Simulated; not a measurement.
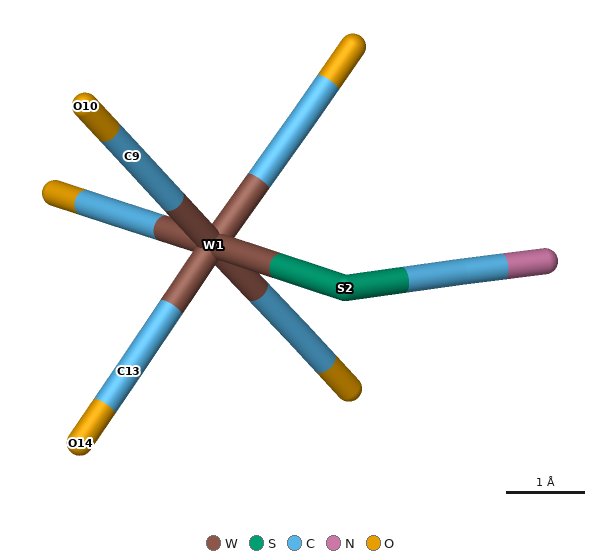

**Figure 1.** The input geometry (stick view, seen at an oblique angle; atoms are numbered from 1 in the order of the input). Sticks mark near contacts.

Geometry relaxation of C6NO5SW (charge −1)

C6NO5SW, charge −1, multiplicity 3, computed with UKS PBE-D4/def2-SVP.

The geometry: PBE-D4/def2-SVP start. Figures and captions count atoms from 1; the log counts them from 0 in places.

Log
```
Functional definition: PBE
  name "PBE"
  cite "Perdew, Burke & Ernzerhof, Phys. Rev. Lett. 77, 3865 (1996) doi:10.1103/PhysRevLett.77.3865"
  parent pbe
  parameter kappa = 0.804
  parameter beta = 0.06672455060314922
  exchange = pbe_x(kappa = kappa, mu = beta*pi^2/3)
  correlation = pbe_c(beta = beta)
these checks for a lower state are left out or cut short: stability, starts, cluster_reference, orbital_swaps, neighbouring_geometries, increment
2347 factors; their error is unknown
mean field evaluation 1: about -30559.4699 eV, gradient 5.5e1 eV
mean field evaluation 2: about -30406.5887 eV, gradient 1.7e2 eV
mean field evaluation 4: about -30563.7768 eV, gradient 4.1e1 eV
mean field evaluation 8: about -30572.4977 eV, gradient 2.6e0 eV
mean field evaluation 16: about -30572.4319 eV, gradient 1.2e-1 eV
mean field evaluation 32: about -30572.4320 eV, gradient 5.4e-6 eV
mean field -30572.43201598 eV, -1123.5161538484 hartree, gradient 2.0e-6 eV, S^2 2.002630; 0 other end points of the search recorded, 0 dependent functions left out
the calculation of the forces begins
reference -30572.43208652 eV, -1123.5161564408 hartree; 58, 56 occupied and 160, 162 virtual orbitals, 2347 factors
relax step   1: F+E_penalty+E_count = -30573.11715091 eV  Δ(F+E_penalty+E_count) = +0.000e0 eV  max|allowed force component| = 9.281e-1 eV/Å  Δτ_max = 0.0000 Å  (31 SCF iters, accepted)
these checks for a lower state are left out or cut short: stability, starts, cluster_reference, orbital_swaps, neighbouring_geometries, increment
2347 factors; their error is unknown
mean field -30572.50053020 eV, -1123.5186716997 hartree, gradient 7.6e-6 eV, S^2 2.002660; 0 other end points of the search recorded, 0 dependent functions left out
the calculation of the forces begins
reference -30572.50060006 eV, -1123.5186742669 hartree; 58, 56 occupied and 160, 162 virtual orbitals, 2347 factors
relax step   2: F+E_penalty+E_count = -30573.17188567 eV  Δ(F+E_penalty+E_count) = -5.473e-2 eV  max|allowed force component| = 2.336e-1 eV/Å  Δτ_max = 0.1949 Å  (35 SCF iters, accepted)
these checks for a lower state are left out or cut short: stability, starts, cluster_reference, orbital_swaps, neighbouring_geometries, increment
2347 factors; their error is unknown
mean field -30572.51180099 eV, -1123.5190858937 hartree, gradient 2.2e-6 eV, S^2 2.002656; 0 other end points of the search recorded, 0 dependent functions left out
the calculation of the forces begins
reference -30572.51187062 eV, -1123.5190884524 hartree; 58, 56 occupied and 160, 162 virtual orbitals, 2347 factors
relax step   3: F+E_penalty+E_count = -30573.18510164 eV  Δ(F+E_penalty+E_count) = -1.322e-2 eV  max|allowed force component| = 2.220e-1 eV/Å  Δτ_max = 0.0817 Å  (32 SCF iters, accepted)
these checks for a lower state are left out or cut short: stability, starts, cluster_reference, orbital_swaps, neighbouring_geometries, increment
2347 factors; their error is unknown
mean field -30572.51810760 eV, -1123.5193176573 hartree, gradient 1.7e-6 eV, S^2 2.002653; 0 other end points of the search recorded, 0 dependent functions left out
the calculation of the forces begins
reference -30572.51817719 eV, -1123.5193202145 hartree; 58, 56 occupied and 160, 162 virtual orbitals, 2347 factors
relax step   4: F+E_penalty+E_count = -30573.19058127 eV  Δ(F+E_penalty+E_count) = -5.480e-3 eV  max|allowed force component| = 1.629e-1 eV/Å  Δτ_max = 0.0479 Å  (28 SCF iters, accepted)
these checks for a lower state are left out or cut short: stability, starts, cluster_reference, orbital_swaps, neighbouring_geometries, increment
2347 factors; their error is unknown
mean field evaluation 64: about -30572.5212 eV, gradient 3.7e-4 eV
mean field -30572.52123736 eV, -1123.5194326739 hartree, gradient 1.7e-6 eV, S^2 2.002652; 0 other end points of the search recorded, 0 dependent functions left out
the calculation of the forces begins
reference -30572.52130688 eV, -1123.5194352285 hartree; 58, 56 occupied and 160, 162 virtual orbitals, 2347 factors
relax step   5: F+E_penalty+E_count = -30573.19334220 eV  Δ(F+E_penalty+E_count) = -2.761e-3 eV  max|allowed force component| = 1.041e-1 eV/Å  Δτ_max = 0.0446 Å  (28 SCF iters, accepted)
these checks for a lower state are left out or cut short: stability, starts, cluster_reference, orbital_swaps, neighbouring_geometries, increment
2347 factors; their error is unknown
mean field -30572.52128067 eV, -1123.5194342653 hartree, gradient 2.1e-6 eV, S^2 2.002649; 0 other end points of the search recorded, 0 dependent functions left out
the calculation of the forces begins
reference -30572.52135021 eV, -1123.5194368208 hartree; 58, 56 occupied and 160, 162 virtual orbitals, 2347 factors
relax step   6: F+E_penalty+E_count = -30573.19383917 eV  Δ(F+E_penalty+E_count) = -4.970e-4 eV  max|allowed force component| = 1.185e-1 eV/Å  Δτ_max = 0.0174 Å  (28 SCF iters, accepted)
these checks for a lower state are left out or cut short: stability, starts, cluster_reference, orbital_swaps, neighbouring_geometries, increment
2347 factors; their error is unknown
mean field -30572.52143675 eV, -1123.5194400011 hartree, gradient 2.4e-6 eV, S^2 2.002650; 0 other end points of the search recorded, 0 dependent functions left out
the calculation of the forces begins
reference -30572.52150629 eV, -1123.5194425567 hartree; 58, 56 occupied and 160, 162 virtual orbitals, 2347 factors
relax step   7: F+E_penalty+E_count = -30573.19444038 eV  Δ(F+E_penalty+E_count) = -6.012e-4 eV  max|allowed force component| = 5.107e-2 eV/Å  Δτ_max = 0.0135 Å  (27 SCF iters, accepted)
these checks for a lower state are left out or cut short: stability, starts, cluster_reference, orbital_swaps, neighbouring_geometries, increment
2347 factors; their error is unknown
mean field -30572.52152572 eV, -1123.5194432709 hartree, gradient 2.2e-6 eV, S^2 2.002654; 0 other end points of the search recorded, 0 dependent functions left out
the calculation of the forces begins
reference -30572.52159526 eV, -1123.5194458265 hartree; 58, 56 occupied and 160, 162 virtual orbitals, 2347 factors
relax step   8: F+E_penalty+E_count = -30573.19450980 eV  Δ(F+E_penalty+E_count) = -6.943e-5 eV  max|allowed force component| = 2.850e-3 eV/Å  Δτ_max = 0.0054 Å  (29 SCF iters, accepted)
```

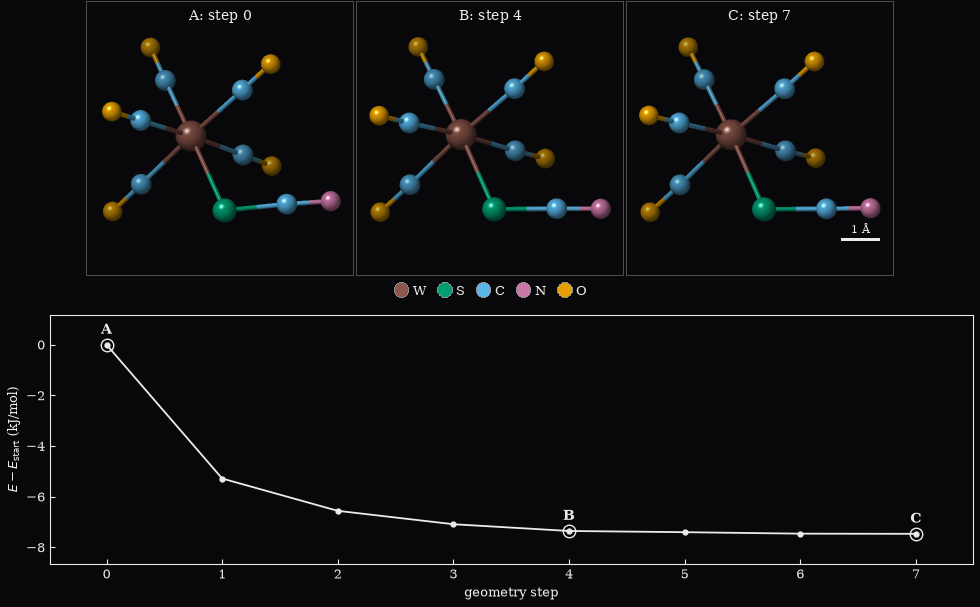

**Figure 2.** Frames of the relaxation (ball-and-stick view, seen at a tilt) above the curves, on which the letters mark them (the first geometry is step 0 here and step 1 in the log).

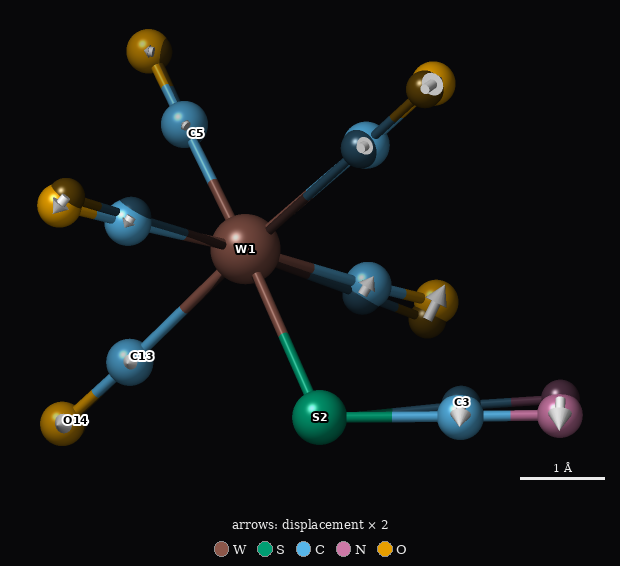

**Figure 3.** Start (faint) and end (solid) with the displacements as white arrows, magnified 2 times (ball-and-stick view, seen at a tilt). The two geometries are laid on each other by the best rigid fit. The largest move after the best rigid fit is that of O8, 0.24 Å. Largest moves by element: O 0.24 Å, N 0.22 Å, C 0.15 Å, W 0.04 Å, S 0.04 Å. Among the contacts that change: W1–C13 2.054 → 2.073 Å, W1–C11 2.067 → 2.078 Å, C11–O12 1.164 → 1.172 Å, C13–O14 1.168 → 1.175 Å. Among the angles that change: W1–S2–C3 103.7° → 109.5°, C7–W1–C11 90.3° → 84.9°, C7–W1–C13 90.0° → 94.9°. After 7 geometry steps the energy has fallen by 7.46 kJ/mol. The largest force component goes from 0.93 to 0.0029 eV/Å. (Atoms are counted from 1 in the order of the input.)

```
Total energy: -30573.19457935 eV, -1123.5441775354 hartree
Atom 0 at    -0.206595    -0.216537    -0.349352 Å, force     0.000930     0.001009     0.000260 eV/Å
Atom 1 at    -0.217301    -0.178005     2.308752 Å, force    -0.001304    -0.000847     0.001183 eV/Å
Atom 2 at     0.890877     0.958985     2.856834 Å, force     0.002850     0.002256     0.001082 eV/Å
Atom 3 at     1.676293     1.764716     3.233887 Å, force    -0.001677    -0.001835    -0.000568 eV/Å
Atom 4 at    -0.245538    -0.294172    -2.341602 Å, force    -0.000656    -0.001100    -0.000745 eV/Å
Atom 5 at    -0.268953    -0.340333    -3.512909 Å, force     0.000288     0.000345    -0.000542 eV/Å
Atom 6 at     1.869023    -0.116760    -0.325366 Å, force     0.001118     0.000765    -0.000126 eV/Å
Atom 7 at     3.038716    -0.050533    -0.363500 Å, force    -0.000967    -0.000116    -0.000191 eV/Å
Atom 8 at    -2.274079    -0.307574    -0.221929 Å, force    -0.001348    -0.000654     0.000185 eV/Å
Atom 9 at    -3.446696    -0.372972    -0.187804 Å, force     0.001159     0.000296    -0.000365 eV/Å
Atom 10 at    -0.120789     1.859584    -0.362388 Å, force     0.000085     0.000807    -0.000132 eV/Å
Atom 11 at    -0.061666     3.028777    -0.420884 Å, force     0.000022    -0.000594    -0.000204 eV/Å
Atom 12 at    -0.287165    -2.281511    -0.184572 Å, force    -0.000982    -0.001250     0.000569 eV/Å
Atom 13 at    -0.346119    -3.453654    -0.129156 Å, force     0.000480     0.000917    -0.000406 eV/Å
Dipole moment:    -0.369259    -0.387737    -0.659900 e Å
Checks for a lower state left out: stability, starts, cluster_reference, orbital_swaps, neighbouring_geometries, increment
```

Trajectory as extended XYZ (Å, eV, eV/Å), 7 of the 8 frames kept, from step=1 to step=8
```
14
Properties=species:S:1:pos:R:3:forces:R:3 step=1 energy=-30573.11715
W    -0.2156   -0.2294   -0.3135    0.0395   0.0348  -0.4521
S    -0.2051   -0.1829    2.3421    0.1392   0.1480  -0.1053
C     0.9276    1.0061    2.7158   -0.1377  -0.1419   0.2632
N     1.7161    1.8348    3.0284    0.0212   0.0197  -0.0938
C    -0.2340   -0.2780   -2.3019    0.0570   0.0475  -0.5294
O    -0.2390   -0.3006   -3.4790   -0.0208  -0.0144   0.4408
C     1.8508   -0.2300   -0.2633   -0.6224   0.1522   0.1451
O     3.0140   -0.2461   -0.2345    0.9281  -0.0136  -0.0641
C    -2.2694   -0.2372   -0.2542    0.4291  -0.1610   0.2002
O    -3.4367   -0.2448   -0.2247   -0.8202   0.0130  -0.0497
C    -0.2253    1.8380   -0.3012    0.1527  -0.6351   0.1685
O    -0.2463    3.0013   -0.2974   -0.0173   0.9198  -0.0831
C    -0.2167   -2.2820   -0.2289   -0.1647   0.4358   0.2007
O    -0.2203   -3.4491   -0.1877    0.0165  -0.8048  -0.0410
14
Properties=species:S:1:pos:R:3:forces:R:3 step=2 energy=-30573.17189
W    -0.2226   -0.2372   -0.3703    0.1593   0.1668   0.1332
S    -0.1635   -0.1339    2.2851    0.1055   0.1129   0.1533
C     0.9454    1.0256    2.8154    0.0115   0.0121   0.0997
N     1.7176    1.8338    3.2233   -0.2214  -0.2336  -0.1928
C    -0.2367   -0.2829   -2.3609   -0.0577  -0.0601  -0.0709
O    -0.2461   -0.3108   -3.5338    0.0237   0.0245   0.0182
C     1.8623   -0.1793   -0.2945   -0.0715  -0.0478  -0.0516
O     3.0343   -0.1698   -0.2800   -0.0604   0.0465  -0.0212
C    -2.2970   -0.2986   -0.2435    0.1041  -0.0068   0.0009
O    -3.4712   -0.3236   -0.2008    0.0364  -0.0239   0.0021
C    -0.1751    1.8478   -0.3286   -0.0455  -0.0749  -0.0601
O    -0.1711    3.0197   -0.3375    0.0462  -0.0507  -0.0141
C    -0.2776   -2.3085   -0.2151   -0.0055   0.1003  -0.0024
O    -0.2986   -3.4822   -0.1587   -0.0247   0.0346   0.0057
14
Properties=species:S:1:pos:R:3:forces:R:3 step=3 energy=-30573.18510
W    -0.2064   -0.2198   -0.3584   -0.0376  -0.0371   0.0979
S    -0.2170   -0.1876    2.3153    0.2142   0.2220  -0.0501
C     0.9019    0.9790    2.8025   -0.0229  -0.0226   0.1817
N     1.6826    1.7937    3.1766   -0.1632  -0.1719  -0.1550
C    -0.2324   -0.2785   -2.3500    0.0029   0.0029  -0.0273
O    -0.2462   -0.3113   -3.5224   -0.0060  -0.0061   0.0150
C     1.8764   -0.1515   -0.3113   -0.0217   0.0012   0.0183
O     3.0490   -0.1279   -0.3188   -0.0914   0.0208  -0.0202
C    -2.2776   -0.3022   -0.2205   -0.0087   0.0601  -0.0262
O    -3.4517   -0.3428   -0.1737    0.0894  -0.0361  -0.0034
C    -0.1483    1.8629   -0.3457   -0.0007  -0.0244   0.0135
O    -0.1302    3.0350   -0.3756    0.0219  -0.0826  -0.0148
C    -0.2818   -2.2877   -0.1901    0.0600  -0.0130  -0.0276
O    -0.3182   -3.4612   -0.1277   -0.0362   0.0869  -0.0018
14
Properties=species:S:1:pos:R:3:forces:R:3 step=5 energy=-30573.19334
W    -0.2048   -0.2168   -0.3564    0.0094   0.0106   0.0107
S    -0.2098   -0.1780    2.3061    0.0824   0.0867  -0.0037
C     0.8942    0.9680    2.8569   -0.1003  -0.1041   0.0283
N     1.6676    1.7714    3.2617    0.0164   0.0158  -0.0396
C    -0.2461   -0.2932   -2.3484    0.0013  -0.0004  -0.0210
O    -0.2700   -0.3379   -3.5199   -0.0009  -0.0004   0.0162
C     1.8701   -0.1229   -0.3321    0.0491  -0.0101   0.0030
O     3.0408   -0.0668   -0.3658   -0.0281   0.0087  -0.0029
C    -2.2706   -0.3074   -0.2225   -0.0340   0.0013   0.0118
O    -3.4430   -0.3718   -0.1788    0.0073  -0.0016  -0.0077
C    -0.1223    1.8583   -0.3667   -0.0115   0.0452   0.0011
O    -0.0720    3.0284   -0.4204    0.0091  -0.0244  -0.0011
C    -0.2873   -2.2797   -0.1883    0.0016  -0.0347   0.0121
O    -0.3467   -3.4515   -0.1252   -0.0016   0.0074  -0.0073
14
Properties=species:S:1:pos:R:3:forces:R:3 step=6 energy=-30573.19384
W    -0.2060   -0.2175   -0.3550    0.0120   0.0128   0.0031
S    -0.2104   -0.1764    2.3076    0.0611   0.0646  -0.0002
C     0.8960    0.9684    2.8535   -0.1137  -0.1185  -0.0064
N     1.6738    1.7732    3.2455    0.0467   0.0479  -0.0071
C    -0.2463   -0.2937   -2.3476    0.0025   0.0016  -0.0061
O    -0.2703   -0.3389   -3.5191    0.0000   0.0003   0.0145
C     1.8694   -0.1209   -0.3260    0.0296  -0.0134  -0.0035
O     3.0399   -0.0619   -0.3573   -0.0195   0.0083  -0.0019
C    -2.2724   -0.3095   -0.2244   -0.0172   0.0025   0.0121
O    -3.4448   -0.3749   -0.1834    0.0027  -0.0013  -0.0064
C    -0.1215    1.8581   -0.3616   -0.0144   0.0290  -0.0044
O    -0.0690    3.0281   -0.4134    0.0087  -0.0178  -0.0006
C    -0.2892   -2.2811   -0.1898    0.0027  -0.0195   0.0135
O    -0.3493   -3.4530   -0.1291   -0.0012   0.0034  -0.0064
14
Properties=species:S:1:pos:R:3:forces:R:3 step=7 energy=-30573.19444
W    -0.2066   -0.2170   -0.3512    0.0104   0.0110  -0.0061
S    -0.2153   -0.1776    2.3083    0.0107   0.0121   0.0018
C     0.8924    0.9616    2.8553   -0.0482  -0.0511  -0.0181
N     1.6762    1.7674    3.2336    0.0351   0.0363   0.0134
C    -0.2451   -0.2933   -2.3441   -0.0067  -0.0072   0.0136
O    -0.2694   -0.3398   -3.5154    0.0034   0.0035  -0.0023
C     1.8690   -0.1168   -0.3250    0.0100   0.0020   0.0015
O     3.0388   -0.0493   -0.3596   -0.0097  -0.0020  -0.0024
C    -2.2737   -0.3096   -0.2223   -0.0029  -0.0050  -0.0005
O    -3.4461   -0.3780   -0.1865   -0.0006   0.0035  -0.0003
C    -0.1200    1.8590   -0.3618    0.0016   0.0110   0.0014
O    -0.0595    3.0283   -0.4167   -0.0018  -0.0094  -0.0020
C    -0.2892   -2.2814   -0.1857   -0.0048  -0.0045   0.0003
O    -0.3515   -3.4533   -0.1288    0.0035  -0.0005  -0.0004
14
Properties=species:S:1:pos:R:3:forces:R:3 step=8 energy=-30573.19451
W    -0.2066   -0.2165   -0.3494    0.0009   0.0010   0.0003
S    -0.2173   -0.1780    2.3088   -0.0013  -0.0008   0.0012
C     0.8909    0.9590    2.8568    0.0029   0.0023   0.0011
N     1.6763    1.7647    3.2339   -0.0017  -0.0018  -0.0006
C    -0.2455   -0.2942   -2.3416   -0.0007  -0.0011  -0.0007
O    -0.2690   -0.3403   -3.5129    0.0003   0.0003  -0.0005
C     1.8690   -0.1168   -0.3254    0.0011   0.0008  -0.0001
O     3.0387   -0.0505   -0.3635   -0.0010  -0.0001  -0.0002
C    -2.2741   -0.3076   -0.2219   -0.0013  -0.0007   0.0002
O    -3.4467   -0.3730   -0.1878    0.0012   0.0003  -0.0004
C    -0.1208    1.8596   -0.3624    0.0001   0.0008  -0.0001
O    -0.0617    3.0288   -0.4209    0.0000  -0.0006  -0.0002
C    -0.2872   -2.2815   -0.1846   -0.0010  -0.0013   0.0006
O    -0.3461   -3.4537   -0.1292    0.0005   0.0009  -0.0004
```

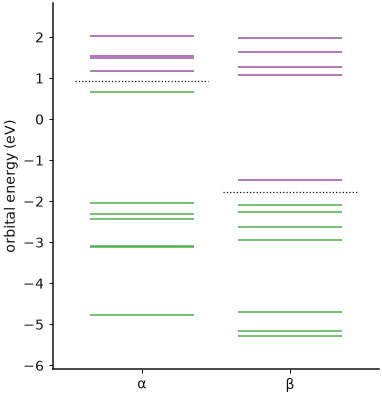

**Figure 4.** Orbital energies near the frontier for α and β spins; the dotted line parts filled from empty levels, and levels within 0.02 eV of each other stand side by side. α: highest filled 0.67 eV, lowest empty 1.18 eV, 0.51 eV apart; β: highest filled −2.09 eV, lowest empty −1.48 eV, 0.61 eV apart.

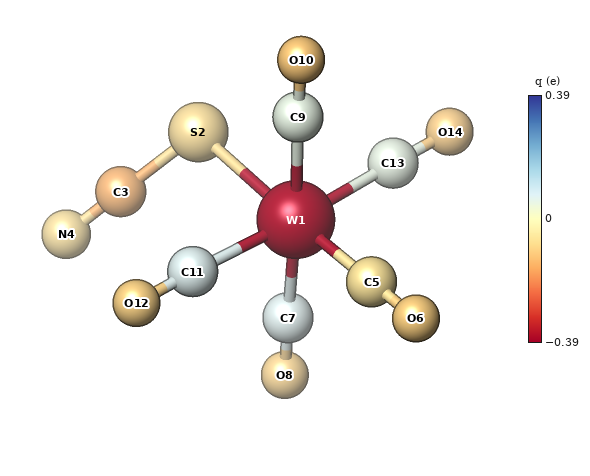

**Figure 5.** Mulliken charges, as the colour of each atom (ball-and-stick view, seen at a tilt; atoms are numbered from 1 in the order of the input; Mulliken charges depend strongly on the basis). By element: W −0.37, S −0.08, C −0.15 to +0.07, N −0.08 and O −0.11 to −0.10 e.

The run was set up as follows.

Input file
```yaml
crystal:
  periodic: [false, false, false]
  atoms:
    - {symbol: W, position_ang: [-0.215636, -0.229394, -0.313501]}
    - {symbol: S, position_ang: [-0.205133, -0.182946, 2.342136]}
    - {symbol: C, position_ang: [0.927565, 1.006096, 2.715753]}
    - {symbol: N, position_ang: [1.716058, 1.834817, 3.028432]}
    - {symbol: C, position_ang: [-0.234047, -0.277987, -2.301877]}
    - {symbol: O, position_ang: [-0.238958, -0.300578, -3.479035]}
    - {symbol: C, position_ang: [1.850822, -0.230016, -0.263332]}
    - {symbol: O, position_ang: [3.014026, -0.246092, -0.234478]}
    - {symbol: C, position_ang: [-2.269377, -0.237249, -0.254184]}
    - {symbol: O, position_ang: [-3.436737, -0.244816, -0.224675]}
    - {symbol: C, position_ang: [-0.225329, 1.837977, -0.301195]}
    - {symbol: O, position_ang: [-0.246273, 3.001331, -0.297410]}
    - {symbol: C, position_ang: [-0.216704, -2.282002, -0.228943]}
    - {symbol: O, position_ang: [-0.220269, -3.449130, -0.187680]}
basis:
  gaussian: {orbitals: def2-SVP}
total_charge: -1
magnetization: {spin_polarized: true, initial_magnetization: 2}
hamiltonian: {xc: pbe, dispersion: d4}
scf: {lower_state_search: "off"}
output: {orbitals: {seedname: orbitals}}
relax: {f_tol: 0.03, max_steps: 70}
```

Command:
```bash
dft run in.yaml --threads 4 --pin off --events-out ev --progress --plain --max-ram 6963MiB
```

Results in brief

```csv
quantity,value
outcome,converged
total energy,−30573.1946 eV
mean-field energy,−30572.5216 eV
dispersion energy,−0.6730 eV
⟨S²⟩,2.003
HOMO (either spin),0.67 eV
LUMO (either spin),−1.48 eV
largest force (length of the vector) at the end,0.004 eV/Å
hardware,"4 threads of Arm Neoverse V1, 23 GiB of memory available, shared host"
wall time,55 s (CPU time 3.5 min)
peak memory,0.87 GiB
```

Remarks

The highest filled orbital lies above zero: either the extra electron isn't bound at this level, or the self-interaction error of the functional lifts the level.
